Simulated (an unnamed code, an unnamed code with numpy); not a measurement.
## GaAs: gap against imposed strain, fitted and tested on a withheld row

System: GaAs, 1 Ga and 1 As in the cell. From the study “GaAs under biaxial strain, [001] free”.

Method: DFT r2SCAN, spin-orbit coupling, plane waves, PAW; PAW set soft_1 (unnamed code). Settings shared by all rows: cutoff 500 eV, 6×6×6 k-mesh. Under compression the gap changes by +50 meV for each per cent of compression (line through 5 points, worst residual 1 meV). Under tension the gap changes by -139 meV for each per cent of tension (line through 5 points, worst residual 2 meV). Semilocal functionals usually give gaps that are too small, and light masses that are too light along with them.

In-plane strain imposed, axis [001] free.

Results; the value marked ? is withheld:

| imposed strain | gap (eV) |
| --- | --- |
| -0.02 | 0.9668 |
| -0.015 | 0.9423 |
| -0.01 | 0.9183 |
| -0.005 | 0.8928 |
| 0 | 0.8659 |
| 0.005 | 0.7996 |
| 0.01 | ? |
| 0.015 | 0.6594 |
| 0.02 | 0.5877 |

**Question.** What gap should the row at imposed strain = 0.01 hold? Fit a suitable law to the other rows.

**Law.** Strain of this kind splits degenerate edges, and another branch bounds the gap on each side of zero, so two straight lines meet in a kink at x = 0, where x is the imposed strain. In symbols, E_g = c0 + c1 min(x, 0) + c2 max(x, 0), with gap in eV.

**Fit.** Least squares on 8 rows gives c0 = 0.867797, c1 = -4.97023 and c2 = -13.9521.

| imposed strain | computed | fit | computed − fit |
| --- | --- | --- | --- |
| -0.02 | 0.9668 | 0.96720 | -0.00040 |
| -0.015 | 0.9423 | 0.94235 | -0.00005 |
| -0.01 | 0.9183 | 0.91750 | 0.00080 |
| -0.005 | 0.8928 | 0.89265 | 0.00015 |
| 0 | 0.8659 | 0.86780 | -0.00190 |
| 0.005 | 0.7996 | 0.79804 | 0.00156 |
| 0.015 | 0.6594 | 0.65852 | 0.00088 |
| 0.02 | 0.5877 | 0.58876 | -0.00106 |

The gap moves by 49.7 meV for each per cent of compression and by -140 meV for each per cent of tension.

**Prediction.** At imposed strain = 0.01 the law predicts 0.72828 eV. The computed value is 0.7305 eV, 0.00222 above the prediction (0.3 % of it). The row lies between fitted rows, so this is an interpolation. The miss is 2.1 times the rms residual of the fit, 0.00105.

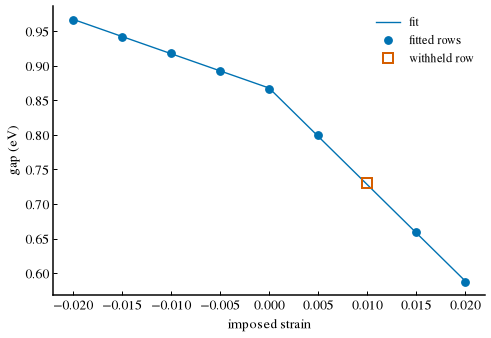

The rows, the fitted law and the withheld row.

Wall times in the study that this comes from, which may hold more runs than are used here (unnamed code, r2SCAN, spin-orbit, GaAs, 2 atoms, k-mesh 6×6×6, cutoff 500 eV), all on 4 threads of Arm Neoverse V1, shared host:

| run | dense mesh | runs | wall time |
| --- | --- | --- | --- |
| SCF | – | 14 | 4.6 to 8.2 s each |
| cell relaxation | – | 2 | 9.6 to 16 s each |
| SCF, dense-mesh levels and bands, from a saved state | 12×12×12 | 9 | 20 to 43 s each |
| SCF and states at listed k-points, from a saved state | – | 11 | 7.3 to 35 s each |

Each time is that of one step. Some steps read the files of earlier runs, which need not all be listed here.

[Hosts, paths, dates, database ids (printed as entryN), source tags and the programs' standing remarks are cut or masked in the printed files.]
